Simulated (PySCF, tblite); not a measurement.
# C7H4FNO: geometry, infrared bands, NMR shifts, spin-spin couplings and electronic excitations

Aim: predict the infrared bands, NMR shifts, spin-spin couplings and electronic excitations of C7H4FNO (`O=C=Nc1ccccc1F`).

Computed with tblite 0.8.0 and PySCF 2.14.0, with density-fitted response routines of our own, on a single molecule in the gas phase. Atoms count from 0, in the outputs and in this text.

## (1) Starting geometry

14 atoms, charge 0, multiplicity 1; geometry from: force field or distance geometry start.

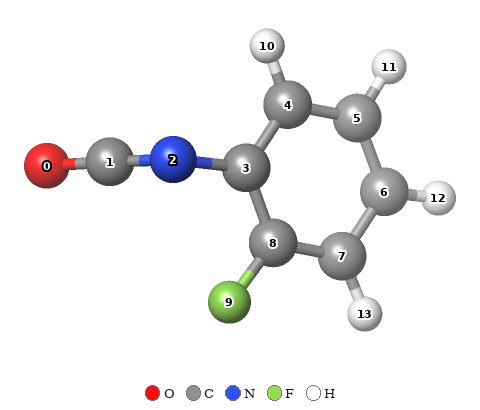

The starting geometry (oxygen red, carbon grey, nitrogen blue, fluorine green, hydrogen white), atoms numbered.

## (2) Optimising the geometry with GFN2-xTB

What the job is given:

```
{"job": {"kind": "relax", "xc": "GFN2-xTB", "basis": "xTB"}, "charge": 0, "multiplicity": 1}
O      3.902700     0.440900     0.713200
C      2.932200     0.594900    -0.096700
N      1.958800     0.717000    -0.898600
C      0.633400     0.346500    -0.459200
C     -0.240100     1.249700     0.114000
C     -1.494200     0.804100     0.514400
C     -1.866600    -0.503600     0.377500
C     -0.980200    -1.430700    -0.178500
C      0.265900    -0.985400    -0.589400
F      1.170700    -1.821600    -1.143700
H      0.036300     2.287000     0.220900
H     -2.169500     1.545500     0.958700
H     -2.852600    -0.787200     0.728200
H     -1.297500    -2.457700    -0.282800
```

The run is started by

```console
$ OMP_NUM_THREADS=1 python probes_run.py task.json out
```

One launch serves the whole session: the jobs run in the order shown.

**Question.** This job is followed by: GFN2-xTB harmonic vibrations, gas phase; PBE0-D3(BJ)/def2-SVP geometry optimisation, gas phase; GIAO PBE0/pcSseg-1 NMR shielding, non-relativistic, gas phase; B3LYP/pcJ-1 indirect spin-spin coupling, non-relativistic, gas phase; TDDFT PBE0/def2-SVPD, vertical, gas phase, core orbitals frozen in the response; GIAO KT2/pcSseg-1 NMR shielding, non-relativistic, gas phase. Predict these results of the whole session: strongest single infrared mode (GFN2-xTB); zero-point energy (GFN2-xTB); point group; rotational constants (main isotopes); 13C shifts against TMS (PBE0/pcSseg-1); 1H shifts against TMS (PBE0/pcSseg-1); 17O shifts against H2O (PBE0/pcSseg-1); 15N shifts against NH3 (PBE0/pcSseg-1); 19F shifts against CFCl3 (PBE0/pcSseg-1); surface potential, least and greatest; largest coupling of the table (B3LYP/pcJ-1); lowest singlet (PBE0/def2-SVPD); brightest single state of those computed; lowest triplet; vertical ionisation energy (ΔSCF); range of the shift of F9.

As calculated:

| quantity | value |
| --- | --- |
| strongest single infrared mode (GFN2-xTB) | 2487 cm⁻¹, 2167 km/mol |
| zero-point energy (GFN2-xTB) | 58.3 kcal/mol |
| point group | Cs |
| rotational constants (main isotopes) | 3.20, 0.95, 0.73 GHz |
| 13C shifts against TMS (PBE0/pcSseg-1) | 165.8, 132.5, 131.1, 130.9, 129.6, 127.6, 120.5 ppm |
| 1H shifts against TMS (PBE0/pcSseg-1) | 7.26, 7.24, 7.23, 7.22 ppm |
| 17O shifts against H2O (PBE0/pcSseg-1) | 177.3 ppm |
| 15N shifts against NH3 (PBE0/pcSseg-1) | 59.5 ppm |
| 19F shifts against CFCl3 (PBE0/pcSseg-1) | -124.6 ppm |
| measured, and computed on the same scale | F9 δ -122.8, -124.6 ppm |
| surface potential, least and greatest | -1.03 V and 1.17 V |
| largest coupling of the table (B3LYP/pcJ-1) | 1J(C,F) C8–F9, -313.7 Hz |
| lowest singlet (PBE0/def2-SVPD) | 5.11 eV (243 nm), f = 0.028 |
| brightest single state of those computed | state 7, 6.71 eV, f = 0.523 |
| lowest triplet | 3.77 eV |
| vertical ionisation energy (ΔSCF) | 8.90 eV |
| range of the shift of F9 | -146.1 to -124.6 ppm |

What this shows: Over 81 steps the energy fell by 1.281 eV; of the close pairs, O0–C1 changed most, 1.273 to 1.155 Å (GFN2-xTB). No mode is imaginary among the 36: a minimum at this level. The strongest single mode, at 2487 cm⁻¹, moves mainly C1. GFN2-xTB is a fitted tight-binding method: band positions and strengths are rough. Its intensities can rank the bands wrongly. Over 8 steps the energy fell by 0.179 eV; of the close pairs, N2–C3 changed most, 1.319 to 1.379 Å (PBE0/def2-SVP). At PBE0/pcSseg-1: The widest tensor belongs to C1: span 311 ppm, with a paramagnetic part of -210 ppm. Vibration, temperature and solvent are missing from the calculation, and it holds one conformer, so part of the miss against the measured shifts is not the functional's. By nearest atom (PBE0/pcSseg-1), the HOMO sits on C3, C6 about 17 % each; N2 14 % and the LUMO on C3, C6 about 20 % each; C4, C7 about 12 % each. Of the pairs tabulated at B3LYP/pcJ-1, C8–F9 couples most strongly (-313.7 Hz; Fermi contact -307.1 Hz). Couplings across rotatable bonds belong to this one conformer; where others are populated, the observed values are averages. The lowest singlet, at 5.11 eV, is HOMO→LUMO+1 0.40, HOMO−1→LUMO 0.28 and is weak; of the 10 states computed, the strongest absorption comes from state 7 at 6.71 eV. The lowest triplet lies 1.34 eV below the lowest singlet (triplets in Tamm-Dancoff, singlets in full TDDFT). In ppm, F9 moves most: its shift spreads over 21.5 ppm, from -146.1 (KT2/pcSseg-1) to -124.6 (PBE0/pcSseg-1).

**Sources of the measured values.**

From G. Saielli, R. Bini, A. Bagno, Computational 19F NMR. 2. Organic compounds, RSC Adv. 2014, ESI (exp. from Berger-Braun-Kalinowski 1994 and Everett 1995): 19F shift of F9 against CFCl3 (phase not stated) -122.8 ppm.

Wall times with 14 atoms in the input: PBE0/pcSseg-1 NMR shielding in PySCF, 27 s; KT2/pcSseg-1 NMR shielding in PySCF, 32 s; B3LYP/pcJ-1 indirect spin-spin coupling in PySCF, 53 s; PBE0-D3(BJ)/def2-SVP geometry optimisation in PySCF, 92 s; TDDFT PBE0/def2-SVPD in PySCF, 2.7 min. They ran on one thread of Arm Neoverse V2. The hosts were shared, so the times are rough.
